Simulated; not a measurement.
Run report: AlH3Cl2O, nudged elastic band

System: AlH3Cl2O.
Method: RKS PBE0-D4/def2-SVP.

Figures and captions count atoms from 1; the log counts them from 0 in places.

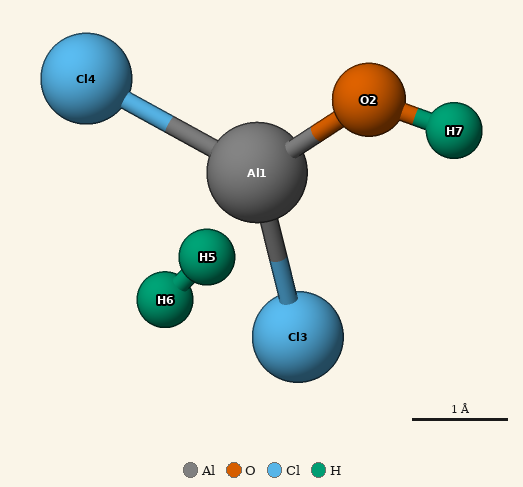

**Figure 1.** The structure as given in the input (ball-and-stick view, seen at an oblique angle; atoms are numbered from 1 in the order of the input). Sticks mark near contacts.

### Input file
```yaml
crystal:
  periodic: [false, false, false]
  atoms:
    - {symbol: Al, position_ang: [-0.383746, -0.140854, -0.500115]}
    - {symbol: O, position_ang: [0.754456, 1.042935, -0.866030]}
    - {symbol: Cl, position_ang: [0.076842, -2.171208, -0.646936]}
    - {symbol: Cl, position_ang: [-2.361059, 0.436455, -0.232331]}
    - {symbol: H, position_ang: [0.335954, 0.305124, 1.612396]}
    - {symbol: H, position_ang: [-0.068209, -0.311046, 1.778052]}
    - {symbol: H, position_ang: [1.645762, 0.838594, -1.144938]}
basis:
  gaussian: {orbitals: def2-SVP}
hamiltonian: {xc: pbe0, dispersion: d4}
neb:
  images: 5
  climbing: true
  max_iterations: 40
  initial_path: idpp
  final_atoms:
    - {symbol: Al, position_ang: [-0.652005, -0.446899, 0.245276]}
    - {symbol: O, position_ang: [0.746370, 0.859687, -0.237263]}
    - {symbol: Cl, position_ang: [0.159282, -1.994966, -0.976231]}
    - {symbol: Cl, position_ang: [-2.429171, 0.426925, -0.473533]}
    - {symbol: H, position_ang: [1.246238, 1.236894, 0.495765]}
    - {symbol: H, position_ang: [-0.436904, -0.533335, 1.803827]}
    - {symbol: H, position_ang: [1.366188, 0.451694, -0.857742]}
```

Machine: 3 CPU threads, shared host.

Launch command:
```bash
dft run in.yaml --threads 3 --pin off --events-out ev --progress --plain --max-ram 6092MiB
```

### The program's output
```
Functional definition: PBE0
  name "PBE0"
  cite "Adamo & Barone, J. Chem. Phys. 110, 6158 (1999) doi:10.1063/1.478522"
  cite "Perdew, Burke & Ernzerhof, Phys. Rev. Lett. 77, 3865 (1996) doi:10.1103/PhysRevLett.77.3865"
  parent pbe
  parameter a = 0.25
  parameter kappa = 0.804
  parameter beta = 0.06672455060314922
  exchange = (1 - a)*pbe_x(kappa = kappa, mu = beta*pi^2/3) + a*exact_x
  correlation = pbe_c(beta = beta)
813 factors; integrals over basis functions are off by at most 3.0e-4 eV
mean field evaluation 1: about -33712.9238 eV, gradient 5.1e1 eV
mean field evaluation 2: about -33701.7701 eV, gradient 9.1e1 eV
mean field evaluation 4: about -33717.6271 eV, gradient 2.7e0 eV
mean field evaluation 8: about -33717.6455 eV, gradient 1.3e-2 eV
mean field -33717.64550261 eV, -1239.1006175798 hartree, gradient 3.4e-5 eV, S^2 0.000000; 0 other end points of the search recorded, 0 dependent functions left out
the calculation of the forces begins
reference -33717.64552806 eV, -1239.1006185152 hartree; 29, 29 occupied and 54, 54 virtual orbitals, 813 factors
816 factors; integrals over basis functions are off by at most 9.9e-4 eV
mean field evaluation 16: about -33713.8113 eV, gradient 4.8e1 eV
mean field -33717.76097698 eV, -1239.1048611849 hartree, gradient 1.2e-5 eV, S^2 0.000000; 0 other end points of the search recorded, 0 dependent functions left out
[... from here on the field's lines of each further geometry are left out, up to the last ...]
WARN: NEB end point (image 0): max|allowed force component| = 3.316e-1 eV/Å (the criterion of neb.relax_end_points is 1.000e-2). That is over neb.f_tol: it is no minimum, so the barrier can be far off. Relax it first
WARN: NEB end point (image 6): max|allowed force component| = 1.838e-1 eV/Å (the criterion of neb.relax_end_points is 1.000e-2). That is over neb.f_tol: it is no minimum, so the barrier can be far off. Relax it first
NEB iter   1: max|band force component| = 3.633e0 eV/Å  barrier→ = 3.3471 eV  barrier← = 3.4584 eV  Δτ_max = 0.2000 Å  (170 SCF iters)
NEB iter   2: max|band force component| = 2.645e0 eV/Å  barrier→ = 2.1601 eV  barrier← = 2.2714 eV  Δτ_max = 0.2000 Å  (137 SCF iters)
NEB iter   3: max|band force component| = 8.534e0 eV/Å  barrier→ = 1.1597 eV  barrier← = 1.2710 eV  Δτ_max = 0.1015 Å  (132 SCF iters)
NEB iter   4: max|band force component| = 1.554e0 eV/Å  barrier→ = 0.8735 eV  barrier← = 0.9847 eV  Δτ_max = 0.1581 Å  (124 SCF iters)
NEB iter   5: max|band force component| = 8.977e-1 eV/Å  barrier→ = 0.8245 eV  barrier← = 0.9357 eV  Δτ_max = 0.0756 Å  (122 SCF iters)
NEB iter   6: max|band force component| = 4.125e-1 eV/Å  barrier→ = 0.7444 eV  barrier← = 0.8557 eV  CI = image 3  Δτ_max = 0.0368 Å  (115 SCF iters)
NEB iter   7: max|band force component| = 1.397e-1 eV/Å  barrier→ = 0.7508 eV  barrier← = 0.8621 eV  CI = image 3  Δτ_max = 0.0374 Å  (111 SCF iters)
NEB iter   8: max|band force component| = 9.612e-2 eV/Å  barrier→ = 0.7486 eV  barrier← = 0.8598 eV  CI = image 3  Δτ_max = 0.0459 Å  (113 SCF iters)
NEB iter   9: max|band force component| = 1.374e-1 eV/Å  barrier→ = 0.7454 eV  barrier← = 0.8566 eV  CI = image 3  Δτ_max = 0.0230 Å  (114 SCF iters)
NEB iter  10: max|band force component| = 8.733e-2 eV/Å  barrier→ = 0.7437 eV  barrier← = 0.8549 eV  CI = image 3  Δτ_max = 0.0317 Å  (115 SCF iters)
the calculation of the forces begins
reference -33716.94225943 eV, -1239.0747738697 hartree; 29, 29 occupied and 54, 54 virtual orbitals, 817 factors
these checks for a lower state are left out or cut short: stability, starts, cluster_reference, orbital_swaps, neighbouring_geometries, increment
817 factors; integrals over basis functions are off by at most 1.2e-3 eV
mean field -33717.26218347 eV, -1239.0865308612 hartree, gradient 1.4e-6 eV, S^2 0.000000; 0 other end points of the search recorded, 0 dependent functions left out
the calculation of the forces begins
reference -33717.26220976 eV, -1239.0865318276 hartree; 29, 29 occupied and 54, 54 virtual orbitals, 817 factors
NEB iter  11: max|band force component| = 2.810e-2 eV/Å  barrier→ = 0.7426 eV  barrier← = 0.8538 eV  CI = image 3  Δτ_max = 0.0000 Å  (800 SCF iters)
```

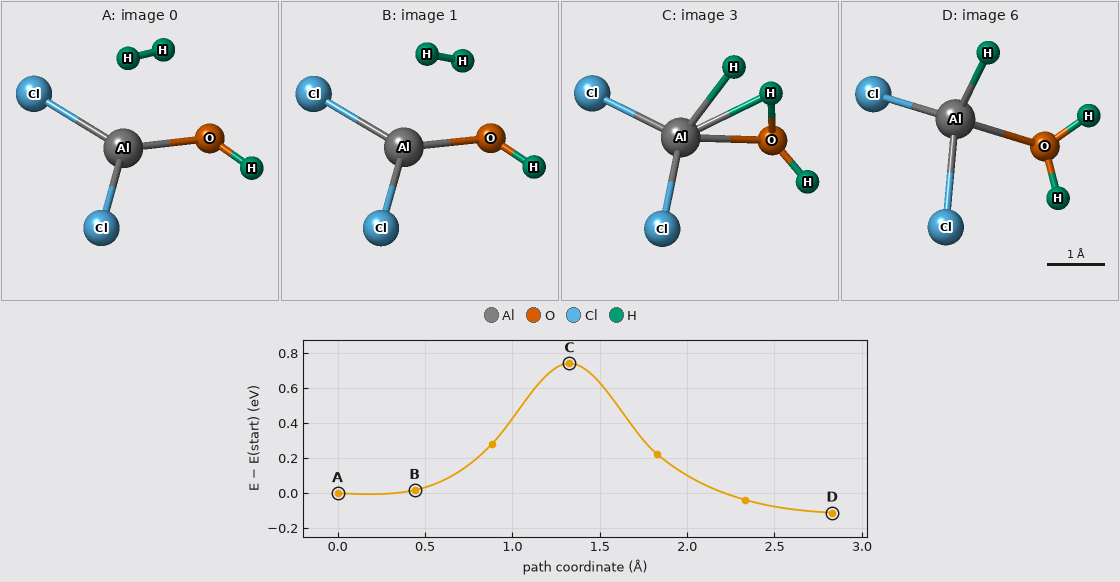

**Figure 2.** Images of the last band (counted from 0; ball-and-stick, seen at a tilt) above the energy along the path; the line is a cubic interpolation that uses the forces. The highest image is number 3, 0.743 eV above the start and 0.854 eV above the end (the climbing image); the end lies 0.111 eV below the start. The path is 2.83 Å long. The band converged in 11 iterations. The end points carry forces over 0.1 eV/Å, so they aren't fully relaxed minima and the barriers are approximate.

```
Total energy: -33717.04462992 eV, -1239.0785359160 hartree
Atom 0 at    -0.548311    -0.336474    -0.125902 Å, force     0.015729     0.012200     0.007398 eV/Å
Atom 1 at     0.758437     0.933229    -0.290817 Å, force    -0.014618    -0.025180    -0.004433 eV/Å
Atom 2 at     0.037387    -2.225126    -0.829346 Å, force    -0.002512    -0.002674    -0.003915 eV/Å
Atom 3 at    -2.510787     0.328624    -0.400477 Å, force    -0.003996     0.000578    -0.000915 eV/Å
Atom 4 at     0.640486     0.531842     0.894921 Å, force    -0.001114     0.004724     0.010577 eV/Å
Atom 5 at     0.025617    -0.056569     1.508473 Å, force     0.005310     0.004317    -0.015570 eV/Å
Atom 6 at     1.597171     0.824475    -0.756754 Å, force     0.001201     0.006036     0.006857 eV/Å
Dipole moment:     0.620706     0.235105     0.059801 e Å
```

### The last band as extended XYZ (Å, eV, eV/Å)
```
7
Properties=species:S:1:pos:R:3:forces:R:3 image=0 energy=-33717.78717
Al   -0.3837   -0.1409   -0.5001   -0.1569  -0.1360   0.1007
O     0.7545    1.0429   -0.8660    0.0787   0.1954   0.0064
Cl    0.0768   -2.1712   -0.6469    0.0201  -0.1472  -0.0045
Cl   -2.3611    0.4365   -0.2323   -0.1446   0.0396   0.0093
H     0.3360    0.3051    1.6124    0.2277   0.3316  -0.1109
H    -0.0682   -0.3110    1.7781   -0.2142  -0.3223   0.0609
H     1.6458    0.8386   -1.1449    0.1892   0.0390  -0.0619
7
Properties=species:S:1:pos:R:3:forces:R:3 image=1 energy=-33717.76895
Al   -0.4286   -0.2091   -0.4374    0.0260   0.0275  -0.0761
O     0.7291    0.9975   -0.7331    0.0023   0.0229  -0.1114
Cl    0.0203   -2.2406   -0.6787    0.0128   0.0050   0.0343
Cl   -2.4278    0.3532   -0.2430    0.0229   0.0112   0.0321
H     0.4693    0.3770    1.3626   -0.0378  -0.0420   0.1260
H    -0.0005   -0.1184    1.7220   -0.0417  -0.0379   0.0555
H     1.6382    0.8403   -0.9923    0.0155   0.0133  -0.0606
7
Properties=species:S:1:pos:R:3:forces:R:3 image=2 energy=-33717.50479
Al   -0.4759   -0.2599   -0.2937    0.1844   0.1969  -0.4514
O     0.7327    0.9577   -0.5084   -0.0421   0.0769  -0.4606
Cl    0.0148   -2.2475   -0.7396   -0.0143  -0.0122   0.1080
Cl   -2.4830    0.3181   -0.3102    0.0787  -0.0136   0.1244
H     0.5375    0.4393    1.1308   -0.2968  -0.2760   0.6514
H     0.0686   -0.0238    1.5992    0.0377   0.0081   0.2171
H     1.6052    0.8160   -0.8780    0.0524   0.0199  -0.1888
7
Properties=species:S:1:pos:R:3:forces:R:3 image=3 energy=-33717.04460
Al   -0.5483   -0.3365   -0.1259    0.0157   0.0122   0.0074
O     0.7584    0.9332   -0.2908   -0.0146  -0.0252  -0.0044
Cl    0.0374   -2.2251   -0.8293   -0.0025  -0.0027  -0.0039
Cl   -2.5108    0.3286   -0.4005   -0.0040   0.0006  -0.0009
H     0.6405    0.5318    0.8949   -0.0011   0.0047   0.0106
H     0.0256   -0.0566    1.5085    0.0053   0.0043  -0.0156
H     1.5972    0.8245   -0.7568    0.0012   0.0060   0.0069
7
Properties=species:S:1:pos:R:3:forces:R:3 image=4 energy=-33717.56353
Al   -0.6268   -0.4293    0.0272   -0.1651  -0.1511   0.2992
O     0.7571    0.9343   -0.2188   -0.0165  -0.0230   0.1013
Cl    0.0712   -2.1815   -0.9233    0.0325   0.0398  -0.1000
Cl   -2.5082    0.3425   -0.5042   -0.0069   0.0174  -0.1065
H     0.8771    0.7527    0.7522    0.4528   0.4276  -0.3082
H    -0.1605   -0.2265    1.5639   -0.2624  -0.2497   0.0764
H     1.5899    0.8078   -0.6969   -0.0344  -0.0610   0.0378
7
Properties=species:S:1:pos:R:3:forces:R:3 image=5 energy=-33717.82399
Al   -0.6563   -0.4667    0.1248   -0.0229  -0.0184   0.0667
O     0.7470    0.9013   -0.1822   -0.0047  -0.0218   0.0124
Cl    0.1451   -2.0955   -0.9810    0.0353   0.0460  -0.0300
Cl   -2.4646    0.3557   -0.5928    0.0242   0.0099  -0.0376
H     1.0950    0.9929    0.7182    0.1445   0.1484  -0.0240
H    -0.3610   -0.4029    1.6817   -0.1126  -0.1018   0.0721
H     1.4950    0.7152   -0.7687   -0.0637  -0.0622  -0.0597
7
Properties=species:S:1:pos:R:3:forces:R:3 image=6 energy=-33717.89844
Al   -0.6639   -0.4630    0.1728   -0.0600  -0.0447   0.0843
O     0.7528    0.8756   -0.1379   -0.1838   0.0165  -0.0308
Cl    0.2556   -1.9442   -1.0550    0.0836  -0.0470  -0.0714
Cl   -2.3904    0.4315   -0.6383   -0.1227   0.0677  -0.0647
H     1.1909    1.2206    0.6486    0.1202   0.0669   0.1121
H    -0.5678   -0.6231    1.7374    0.0231   0.0049   0.0638
H     1.4228    0.5027   -0.7275    0.1396  -0.0643  -0.0934
```

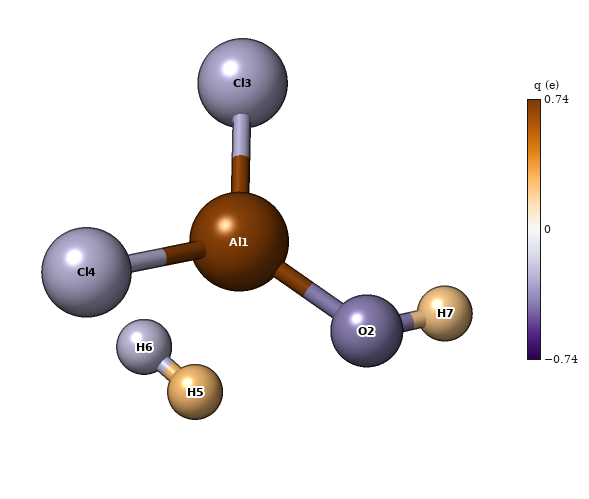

**Figure 3.** Mulliken charges, as the colour of each atom (ball-and-stick view, seen at a tilt; atoms are numbered from 1 in the order of the input). By element: Al +0.70, O −0.40, Cl −0.29 to −0.27 and H −0.23 to +0.26 e.

### Key numbers

```csv
quantity,value
outcome,converged
"highest image above the start",0.743 eV
"highest image above the end",0.854 eV
dipole moment (one image of the band),3.20 D
wall time,95 s (CPU time 4 min)
peak memory,0.48 GiB
```

Hardware used: 3 threads of Intel Xeon at 2.3 GHz. The machine was shared, and the program was a development build.
